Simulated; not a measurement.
# Bands, cutoff and cost in G0W0 for BiOCl (P4/nmm)

Wanted: a G0W0 gap for BiOCl (P4/nmm) that is converged in bands and cutoff, or an estimate of the limit.

Method: G0W0 on LDA, plane waves, PAW.

### Step 1. Starting point

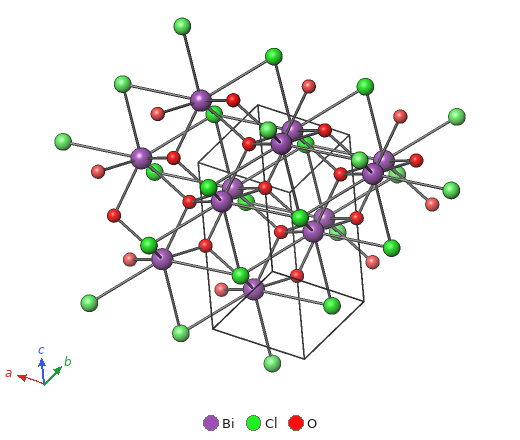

Start, viewed from a free direction; bismuth purple, chlorine green, oxygen red. 2×2×1 cells are drawn. Some periodic images of atoms are drawn too.

The cell and positions come from the Crystallography Open Database and are kept as given unless a step says otherwise. Spin-orbit coupling is left out unless a step names it. The default PAW set here is soft_2. Its files were made with PBE.

### Step 2. 144 empty bands, screening to 69 eV

Now the one-shot GW correction: screening in the RPA, then the self-energy of the levels asked for.

input.yaml

```yaml
crystal:
  lattice:
    - [3.88551, 0.0, 0.0]
    - [0.0, 3.88551, 0.0]
    - [0.0, 0.0, 7.3489]
  atoms:
    - { symbol: Bi, position: [0.5, 0.0, 0.32904] }
    - { symbol: Bi, position: [0.0, 0.5, 0.67096] }
    - { symbol: Cl, position: [0.0, 0.5, 0.1472] }
    - { symbol: Cl, position: [0.5, 0.0, 0.8528] }
    - { symbol: O, position: [0.0, 0.0, 0.5] }
    - { symbol: O, position: [0.5, 0.5, 0.5] }
kpoints:
  mp_grid: { grid: [4, 4, 2] }
hamiltonian:
  xc: lda
scf:
  occupations: { method: fixed }
gw:
  n_empty_bands: 144
  ecut_chi: 69
  qp_bands: [v2, c2]
  qp_kpoints: band_edges
  screening: { model: contour_deformation }
```

Launch:

```
$ dft run input.yaml --threads 3 --pin off --max-ram 64512MiB --backend cuda --events-out ev --progress --plain --runs-dir out --devices 1 --max-vram 24GiB  # rebuilt from the run's record
```

Numbers of over 12 decimals in the logs are rounded to 6 here.

Log:

```text
GPUs: using 1 of 1 available (devices: 1).
Engine: dft, x86_64-unknown-linux-gnu
Pseudopotentials: kind: paw
Pseudopotential: Bi, paw, valence charge 15, recommended cutoff 420 eV (normal), Bi.paw
Pseudopotential: Cl, paw, valence charge 7, recommended cutoff 420 eV (normal), Cl.paw
Pseudopotential: O, paw, valence charge 6, recommended cutoff 420 eV (normal), O.paw
Functional definition: SPW92
  exchange = slater_x
  correlation = pw_c
device memory: the entry about to start is reckoned to put 1.4 GiB on a device that reports 70.6 GiB free (of which the cap on the GPU budget leaves the run 24.0 GiB)
GPU FFT provider: cuFFT
GPU libraries: cuBLAS 13.8.2, cuFFT 12.4.0, cuSOLVER 12.3.4
Crystal: 6 atoms, lattice volume = 110.948 Å³
Basis set: ecut = 420 eV, 2177 PW (Γ)
Bands: 34, of which v1, the nominal top of the filled ones, is band 28 counted from 1 (27 counted from 0)
Symmetry: 16 space group operations
Space group: P4/nmm (ITA 129), of the structure as read, at distance tolerance 4.8e-5 Å
k-points: 12 of 32
Non-local potential: Bi, projectors of the file, l = 0: 2, l = 1: 2, l = 2: 2, l = 3: 2
Non-local potential: Cl, projectors of the file, l = 0: 2, l = 1: 2, l = 2: 2
Non-local potential: O, projectors of the file, l = 0: 2, l = 1: 2, l = 2: 1
PAW form: soft (Blöchl's): semilocal exchange-correlation on the pseudo side does not see the compensation charge
PAW frozen core: Bi, regenerated for the run's functional, and the local potential with it (the file was generated under x = pbe(κ = 0.804, μ = 0.219515), c = pbe(β = 0.066725))
PAW frozen core: Cl, regenerated for the run's functional, and the local potential with it (the file was generated under x = pbe(κ = 0.804, μ = 0.219515), c = pbe(β = 0.066725))
PAW frozen core: O, regenerated for the run's functional, and the local potential with it (the file was generated under x = pbe(κ = 0.804, μ = 0.219515), c = pbe(β = 0.066725))
PAW one-centre angular grid: Bi, 590 points (default); XC on 64 Gauss nodes
PAW one-centre angular grid: Cl, 110 points (default); XC on 64 Gauss nodes
PAW one-centre angular grid: O, 110 points (default); XC on 64 Gauss nodes
Initial density: superposition of atomic densities (neutral atoms: chi_scale 0, normalization atom), corrected by the library's trained network
Initial wavefunctions: pseudopotential atomic-orbital guess
GPU buffer pool allocated for 36450 grid points (all kernels)
GPU transforms: local potential and band sums: pruned to the plane-wave sphere, on 25×25×50
Functional: x = slater, c = lda
SCF iter   1: F=—  HF=-27373.204448 eV  |F-HF|=—  |Δ(HF+E_count)|=         —  Δρ=1.24e-2  dr2=1.69e-1  ethr=1.77e-3  ⟨swp⟩=5.0  Hψ=1546  notcnv=0  defer=46
preconditioner: auto → Resta (q_TF=auto, 2.434 Å⁻¹)  ε∞=3.6  [insulator: Δε(μ)=2.421 eV  Ē_g=16.512 eV  n_scr=28 (ndim 8)  ℏωp=26.4 eV  f_vac=0.006  ε∞_Penn≈3.6]
SCF iter   2: F=—  HF=-27373.167377 eV  |F-HF|=—  |Δ(HF+E_count)|=   3.71e-2  Δρ=5.61e-3  dr2=3.53e-2  ethr=3.02e-4  ⟨swp⟩=2.2  Hψ=741  notcnv=0  defer=48
SCF iter   3: F=—  HF=-27373.161084 eV  |F-HF|=—  |Δ(HF+E_count)|=   6.29e-3  Δρ=2.38e-3  dr2=5.14e-3  ethr=6.30e-5  ⟨swp⟩=2.0  Hψ=573  notcnv=0  defer=48
SCF iter   4: F=—  HF=-27373.159998 eV  |F-HF|=—  |Δ(HF+E_count)|=   1.09e-3  Δρ=9.98e-4  dr2=1.02e-3  ethr=9.17e-6  ⟨swp⟩=1.8  Hψ=423  notcnv=0  defer=48
SCF iter   5: F=—  HF=-27373.159741 eV  |F-HF|=—  |Δ(HF+E_count)|=   2.57e-4  Δρ=1.91e-4  dr2=3.92e-5  ethr=1.83e-6  ⟨swp⟩=2.6  Hψ=536  notcnv=0  defer=29
SCF iter   6: F=—  HF=-27373.159735 eV  |F-HF|=—  |Δ(HF+E_count)|=   5.46e-6  Δρ=3.05e-5  dr2=9.91e-7  ethr=6.99e-8  ⟨swp⟩=2.7  Hψ=601  notcnv=0  defer=22
SCF iter   7: F=-27373.159735 eV  HF=-27373.159735 eV  |F-HF|=4.50e-9  |Δ(HF+E_count)|=   2.37e-7  Δρ=4.28e-6  dr2=2.75e-8  ethr=1.79e-10  ⟨swp⟩=9.2  Hψ=1770  notcnv=0
SCF 1 converged in 7 iterations: F = -27373.159735 eV  dr2 = 2.75e-8
  greatest PAW one-centre occupation: 0.991 electrons in one spin orbital (limit 2), on the Bi atom at site 1 (counted from 0), in its partial waves of l = 2
device memory: the entry about to start is reckoned to put 1.9 GiB on a device that reports 70.5 GiB free (of which the cap on the GPU budget leaves the run 24.0 GiB)
NSCF: frozen V_eff on 12 k-points
the band table was solved once the SCF had ended and its energy, with any forces and stress, was formed, with the checks that follow a solve (1613 applications of the Hamiltonian). They found nothing against the state; the energy, forces and stress were not computed again (output.eigenvalues in the input reference)
device memory: the entry about to start is reckoned to put 3.9 GiB on a device that reports 70.5 GiB free (of which the cap on the GPU budget leaves the run 24.0 GiB)
NSCF: frozen V_eff on 12 k-points
G₀W₀ screening: q 1/12
[... further progress lines ...]
SCF converged after 7 iterations
Free energy (F): -27373.159735 eV
Harris-Foulkes:  -27373.159735 eV  (|F-HF|=4.50e-9)
Internal energy: -27373.159735 eV  (E = F + TS)
E sigma→0 (E₀):  -27373.159735 eV
Fermi energy:    7.520125 eV
--- Per-component energies (eV) ---
  E_band       = -210.405073
  E_kinetic    = 1273.331199
  E_local      = -4735.484706  (includes V_loc(G=0)·N_el)
  E_nonlocal   = 1296.615411
  E_hartree    = 1662.565846
  E_xc         = -660.007034
  E_vxc        = -721.134509  (∫ρ·V_xc dr)
  E_paw        = -22249.856456  (= ΣΔE_a)
  E_vpaw       = -648.873067  (= ΣTr[D̂ρ^β])
  E_aug_tail   = 0.004217  (compensation charges beyond the density's cutoff)
  E_ewald      = -3960.893269
  E_core_change = 0.565057  (= ΣΔE_core)
  E_smearing   = -0.000000  (= −TS)
  E_closure    = -0.000000  (closes the sum)
  Σ components = -27373.159735   (vs F -27373.159735, Δ=0.00e0)
--- Band table (eV; the first three rows and the last of 12) ---
  k-point 0: bands = [... 24 lower, 6.5547, 6.5547, 6.6140, 6.8038, 10.5917, 11.2706, 12.8213, 12.8213, ... 2 higher]
  k-point 1: bands = [... 24 lower, 6.8425, 6.8425, 7.1952, 7.2400, 10.0904, 10.4306, 12.8319, 12.8319, ... 2 higher]
  k-point 2: bands = [... 24 lower, 6.5821, 7.0880, 7.1954, 7.3186, 11.8077, 12.1687, 12.3415, 12.5179, ... 2 higher]
  k-point 11: bands = [... 24 lower, 6.2078, 6.2078, 6.9270, 6.9270, 12.0294, 12.0294, 13.5504, 13.5504, ... 2 higher]
--- G₀W₀: contour deformation, 6 samples at zero and on the imaginary axis and 1 off it, 32 q-points, 144 empty bands' worth ---
  eigenvalues of the whole cell's RPA ε∞ on this k-mesh (on a slab, of 1 + 4πα/V) = 5.3275, 6.7154, 6.7154; static W/v taken at q = 0 is 0.160832
  gw.qp_kpoints: band_edges: 12 of 12 stored k-points solved, in 2 passes; an edge of the gap read off the rows below is read off those points alone
    ik  band        ε_KS         Σx   Σc(E_QP)       V_xc       Z   E_QP_lin       E_QP  E_QP is
     0    27      6.6140   -21.2356     3.6499   -17.3162  0.7469     6.3434     6.3446  root
     0    28      6.8038   -21.6441     3.1679   -18.3828  0.7573     6.7103     6.7105  root
     0    29     10.5917   -10.9627    -3.5253   -15.4571  0.8101    11.5706    11.5608  root
     0    30     11.2706   -10.9516    -3.4478   -15.4379  0.8024    12.3211    12.3090  root
     1    27      7.1952   -23.7000     3.8597   -19.8728  0.7481     7.2276     7.2276  root
     1    28      7.2400   -21.1029     3.1432   -17.5574  0.7569     6.8351     6.8377  root
     1    29     10.0904    -9.9321    -3.4143   -14.2155  0.8148    10.9667    10.9595  root
     1    30     10.4306    -9.5404    -3.6532   -14.2123  0.8165    11.4600    11.4494  root
     2    27      7.1954   -22.5333     3.2162   -19.3450  0.7586     7.2233     7.2233  root
     2    28      7.3186   -21.7944     3.2427   -18.3099  0.7564     7.0760     7.0769  root
     2    29     11.8077   -11.4421    -3.5151   -16.1020  0.7961    12.9681    12.9524  root
     2    30     12.1687   -10.9084    -3.7679   -15.8330  0.7951    13.3432    13.3252  root
     3    27      7.0303   -21.4861     3.3450   -17.8291  0.7534     6.7167     6.7183  root
     3    28      7.4239   -22.8460     3.2288   -19.6469  0.7585     7.4536     7.4536  root
     3    29     11.5658   -11.5974    -3.4410   -16.0989  0.7963    12.6398    12.6263  root
     3    30     11.8146   -11.1153    -3.6340   -15.8724  0.7979    12.9534    12.9376  root
     4    27      7.5056   -22.0437     2.9549   -19.0305  0.7633     7.4473     7.4473  root
     4    28      7.5056   -22.0437     2.9549   -19.0305  0.7633     7.4473     7.4473  root
     4    29     12.0905   -11.2908    -3.5089   -15.8745  0.7950    13.1791    13.1652  root
     4    30     12.0905   -11.2908    -3.5089   -15.8745  0.7950    13.1791    13.1652  root
     5    27      7.5201   -21.8738     3.0191   -18.7285  0.7619     7.3937     7.3940  root
     5    28      7.5201   -21.8738     3.0191   -18.7285  0.7619     7.3937     7.3940  root
     5    29     11.8866   -10.9122    -3.5078   -15.4558  0.7992    12.9348    12.9224  root
     5    30     11.8866   -10.9122    -3.5078   -15.4558  0.7992    12.9348    12.9224  root
[...]
10    27      6.9266   -26.1317     4.8863   -21.4114  0.7327     7.0922     7.0926  root
    10    28      6.9266   -26.1317     4.8863   -21.4114  0.7327     7.0922     7.0926  root
    10    29     11.6114   -10.8820    -3.5734   -15.4740  0.8049    12.6414    12.6300  root
    10    30     11.6114   -10.8820    -3.5734   -15.4740  0.8049    12.6414    12.6300  root
    11    27      6.9270   -26.1275     4.8831   -21.4107  0.7327     7.0928     7.0933  root
    11    28      6.9270   -26.1275     4.8831   -21.4107  0.7327     7.0928     7.0933  root
    11    29     12.0294   -12.2410    -3.5084   -16.8096  0.7956    13.1030    13.0896  root
    11    30     12.0294   -12.2410    -3.5084   -16.8096  0.7956    13.1030    13.0896  root
```

Wall time 5.4 s (1 × NVIDIA H100 80GB HBM3 (shared by 3 runs) with 3 threads of AMD EPYC 7R13 (Zen 3), shared host); peak memory 1.2 GiB.

In the SCF lines HF is the Harris–Foulkes energy and dr2 the Hartree energy of the density residual, in eV; the loop may stop once dr2 is under the threshold and the program's other checks hold. Hψ counts applications of the Hamiltonian.

Numbers from this step:

* bands summed: 172
* RPA ε∞ on this mesh (eigenvalues): 5.327, 6.715, 6.715
* plane waves in the screening matrix: 149
* q-points in the mesh: 32
* G0W0 gap on the mesh: 3.506 eV
* k of the valence top: 0, 0.25, -0.5
* k of the conduction bottom: 0, 0, -0.5
* starting gap on the mesh: 2.570 eV
* Z at the valence top: 0.7585
* Z at the conduction bottom: 0.8148
* least direct G0W0 gap on the computed points: 3.732 eV

The gap on the mesh goes from 2.57 eV to 3.51 eV, a correction of +0.94 eV, though a band edge has moved to another state.

### Step 3. 408 empty bands, screening to 138 eV

Another rung: the empty bands reach about as high as the screening cutoff, so the two stay in balance.

input.yaml: that of step 2 with these lines changed.

```diff
@@ -19,4 +19,4 @@
 gw:
-  n_empty_bands: 144
-  ecut_chi: 69
+  n_empty_bands: 408
+  ecut_chi: 138
   qp_bands: [v2, c2]
```

Log:

```text
GPUs: using 1 of 1 available (devices: 1).
[...]
GPU FFT provider: cuFFT
GPU libraries: cuBLAS 13.8.2, cuFFT 12.4.0, cuSOLVER 12.3.4
Crystal: 6 atoms, lattice volume = 110.948 Å³
Basis set: ecut = 420 eV, 2177 PW (Γ)
Bands: 34, of which v1, the nominal top of the filled ones, is band 28 counted from 1 (27 counted from 0)
Symmetry: 16 space group operations
[...]
k-points: 12 of 32
[...]
GPU buffer pool allocated for 36450 grid points (all kernels)
[...]
SCF iter   1: F=—  HF=-27373.204448 eV  |F-HF|=—  |Δ(HF+E_count)|=         —  Δρ=1.24e-2  dr2=1.69e-1  ethr=1.77e-3  ⟨swp⟩=5.0  Hψ=1546  notcnv=0  defer=46
[...]
SCF iter   7: F=-27373.159735 eV  HF=-27373.159735 eV  |F-HF|=4.50e-9  |Δ(HF+E_count)|=   2.37e-7  Δρ=4.28e-6  dr2=2.75e-8  ethr=1.79e-10  ⟨swp⟩=9.2  Hψ=1770  notcnv=0
SCF 1 converged in 7 iterations: F = -27373.159735 eV  dr2 = 2.75e-8
[...]
NSCF: frozen V_eff on 12 k-points
[...]
G₀W₀ screening: q 1/12
[... further progress lines ...]
SCF converged after 7 iterations
Free energy (F): -27373.159735 eV
[...]
Internal energy: -27373.159735 eV  (E = F + TS)
E sigma→0 (E₀):  -27373.159735 eV
Fermi energy:    7.520125 eV
[...]
--- Band table (eV; the first three rows and the last of 12) ---
  k-point 0: bands = [... 24 lower, 6.5547, 6.5547, 6.6140, 6.8038, 10.5917, 11.2706, 12.8213, 12.8213, ... 2 higher]
  k-point 1: bands = [... 24 lower, 6.8425, 6.8425, 7.1952, 7.2400, 10.0904, 10.4306, 12.8319, 12.8319, ... 2 higher]
  k-point 2: bands = [... 24 lower, 6.5821, 7.0880, 7.1954, 7.3186, 11.8077, 12.1687, 12.3415, 12.5179, ... 2 higher]
  k-point 11: bands = [... 24 lower, 6.2078, 6.2078, 6.9270, 6.9270, 12.0294, 12.0294, 13.5504, 13.5504, ... 2 higher]
[...]
0    27      6.6140   -21.2356     3.3407   -17.3162  0.7418     6.0294     6.0354  root
     0    28      6.8038   -21.6441     2.8046   -18.3828  0.7519     6.3439     6.3471  root
     0    29     10.5917   -10.9627    -3.8204   -15.4571  0.8068    11.2703    11.2658  root
     0    30     11.2706   -10.9516    -3.7987   -15.4379  0.7996    11.9631    11.9582  root
     1    27      7.1952   -23.7000     3.4958   -19.8728  0.7417     6.8621     6.8637  root
     1    28      7.2400   -21.1029     2.7839   -17.5574  0.7513     6.4686     6.4785  root
     1    29     10.0904    -9.9321    -3.6614   -14.2155  0.8118    10.7159    10.7124  root
     1    30     10.4306    -9.5404    -3.9742   -14.2123  0.8146    11.1331    11.1284  root
[...]
11    27      6.9270   -26.1275     4.5411   -21.4107  0.7256     6.7508     6.7513  root
    11    28      6.9270   -26.1275     4.5411   -21.4107  0.7256     6.7508     6.7513  root
    11    29     12.0294   -12.2410    -3.8502   -16.8096  0.7914    12.7535    12.7478  root
    11    30     12.0294   -12.2410    -3.8502   -16.8096  0.7914    12.7535    12.7478  root
```

Wall time 12 s (1 × NVIDIA H100 80GB HBM3 (shared by 3 runs) with 3 threads); peak memory 1.6 GiB.

Numbers from this step:

```
bands summed                                 : 436
RPA ε∞ on this mesh (eigenvalues)            : 5.299, 6.636, 6.636
plane waves in the screening matrix          : 403
q-points in the mesh                         : 32
G0W0 gap on the mesh                         : 3.656 eV
k of the valence top                         : 0, 0.25, -0.5
k of the conduction bottom                   : 0, 0, -0.5
starting gap on the mesh                     : 2.570 eV
Z at the valence top                         : 0.7523
Z at the conduction bottom                   : 0.8118
least direct G0W0 gap on the computed points : 3.849 eV
```

Against the run with 4×4×2 mesh, 144 empty bands, screening to 69 eV, the gap moves by +0.15 eV.

### Step 4. 878 empty bands, screening to 230 eV

input.yaml: that of step 3 with these lines changed.

```diff
@@ -19,4 +19,4 @@
 gw:
-  n_empty_bands: 408
-  ecut_chi: 138
+  n_empty_bands: 878
+  ecut_chi: 230.0
   qp_bands: [v2, c2]
```

Log:

```text
GPUs: using 1 of 1 available (devices: 1).
[...]
GPU FFT provider: cuFFT
GPU libraries: cuBLAS 13.8.2, cuFFT 12.4.0, cuSOLVER 12.3.4
Crystal: 6 atoms, lattice volume = 110.948 Å³
Basis set: ecut = 420 eV, 2177 PW (Γ)
Bands: 34, of which v1, the nominal top of the filled ones, is band 28 counted from 1 (27 counted from 0)
Symmetry: 16 space group operations
[...]
k-points: 12 of 32
[...]
1    30     10.4306    -9.5404    -4.0999   -14.2123  0.8142    11.0058    11.0027  root
[...]
11    27      6.9270   -26.1275     4.3090   -21.4107  0.7216     6.5166     6.5192  root
    11    28      6.9270   -26.1275     4.3090   -21.4107  0.7216     6.5166     6.5192  root
    11    29     12.0294   -12.2410    -4.0147   -16.8096  0.7901    12.5865    12.5833  root
    11    30     12.0294   -12.2410    -4.0147   -16.8096  0.7901    12.5865    12.5833  root
[key lines of the parts left out:]
SCF converged after 7 iterations
Free energy (F): -27373.159735 eV
Fermi energy:    7.520125 eV
```

It took 30 s on 1 × NVIDIA H100 80GB HBM3 (shared by 3 runs) with 3 threads; peak memory 2.9 GiB.

This step gave:

- bands summed: 906
- RPA ε∞ on this mesh (eigenvalues): 5.281, 6.602, 6.602
- plane waves in the screening matrix: 895
- G0W0 gap on the mesh: 3.799 eV
- k of the valence top: 0, 0.25, -0.5
- k of the conduction bottom: 0, 0, -0.5
- starting gap on the mesh: 2.570 eV
- least direct G0W0 gap on the computed points: 3.972 eV

Against the run with 4×4×2 mesh, 408 empty bands, screening to 138 eV, the gap moves by +0.14 eV.

### Step 5. Changing the frequency model: 4×4×2 mesh, 878 empty bands, screening to 230 eV, plasmon pole

A plasmon pole stands in for the full frequency dependence of the screening; this run shows what that costs in accuracy.

input.yaml: that of step 4 with these lines changed.

```diff
@@ -23,2 +23,2 @@
   qp_kpoints: band_edges
-  screening: { model: contour_deformation }
+  screening: { model: godby_needs }
```

Log:

```text
GPUs: using 1 of 1 available (devices: 1).
[...]
GPU FFT provider: cuFFT
GPU libraries: cuBLAS 13.8.2, cuFFT 12.4.0, cuSOLVER 12.3.4
Crystal: 6 atoms, lattice volume = 110.948 Å³
Basis set: ecut = 420 eV, 2177 PW (Γ)
Bands: 34, of which v1, the nominal top of the filled ones, is band 28 counted from 1 (27 counted from 0)
Symmetry: 16 space group operations
[...]
k-points: 12 of 32
[...]
1    30     10.4306    -9.5404    -4.0249   -14.2123  0.8302    11.0796    11.0777  root
[...]
11    27      6.9270   -26.1275     4.4633   -21.4107  0.7484     6.6730     6.6734  root
    11    28      6.9270   -26.1275     4.4633   -21.4107  0.7484     6.6730     6.6734  root
    11    29     12.0294   -12.2410    -3.9058   -16.8096  0.8118    12.6943    12.6922  root
    11    30     12.0294   -12.2410    -3.9058   -16.8096  0.8118    12.6943    12.6922  root
[key lines of the parts left out:]
SCF converged after 7 iterations
Free energy (F): -27373.159735 eV
Fermi energy:    7.520125 eV
```

Run time: 54 s. Hardware: 1 × NVIDIA H100 80GB HBM3 (shared by 3 runs) with 3 threads; peak memory 3.5 GiB.

Numbers from this step:

| Item | Value |
| --- | --- |
| bands summed | 906 |
| plasmon-pole fit frequency | 26.38 eV |
| RPA ε∞ on this mesh (eigenvalues) | 5.281, 6.602, 6.602 |
| plane waves in the screening matrix | 895 |
| G0W0 gap on the mesh | 3.717 eV |
| k of the valence top | 0, 0.25, -0.5 |
| k of the conduction bottom | 0, 0, -0.5 |
| starting gap on the mesh | 2.570 eV |
| least direct G0W0 gap on the computed points | 3.897 eV |

Against the run with 4×4×2 mesh, 878 empty bands, screening to 230 eV, the gap moves by −0.08 eV.

(Part 1 of 2 ends here.)

[Paths, hosts, dates, memory and timing lines, banners, echoed tables and standing remarks are left out of the program output.]

[Logs are printed without paths, hosts, clocks, repeated set-up lines and the standing remarks that a program may print on its own settings, such as how far it seeks lower states.]

[Runs of the session that timed out or met a known fault of the program may be left out.]

[Cells called generated may have been cut or substituted from an entry of the Crystallography Open Database or the Materials Project.]

[Hosts, paths, dates, database ids (printed as entryN), source tags and the programs' standing remarks are cut or masked in the printed files.]
